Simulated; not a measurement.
# Which axis? Three views of TeO₂

TeO₂ (space group P2₁2₁2₁, No. 19), a = 4.299 Å, b = 4.937 Å and c = 8.571 Å. The picture shows the structure after relaxing cell and atoms with PBEsol.

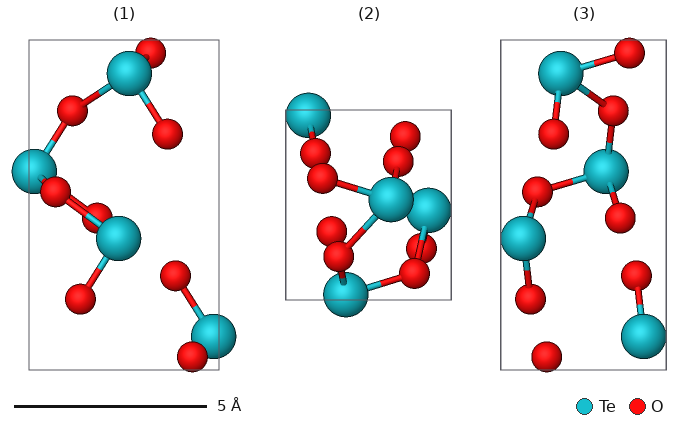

## Exercises

1. Panel (1) looks down which axis?
2. Panel (2) looks down which axis?
3. Panel (3) looks down which axis?

## Answers

1. Down a: its outline is spanned by b and c (4.94 by 8.57 Å), which the scale bar confirms.
2. Down c: its outline is spanned by a and b (4.30 by 4.94 Å), which the scale bar confirms.
3. Down b: its outline is spanned by a and c (4.30 by 8.57 Å), which the scale bar confirms.

The run says nothing on whether this crystal structure is the stable one.

The run (cell relaxation, PBEsol, TeO2, 12 atoms, k-mesh 6×6×3, cutoff 420 eV) took 80 s on 4 threads of Arm Neoverse V2, shared host.
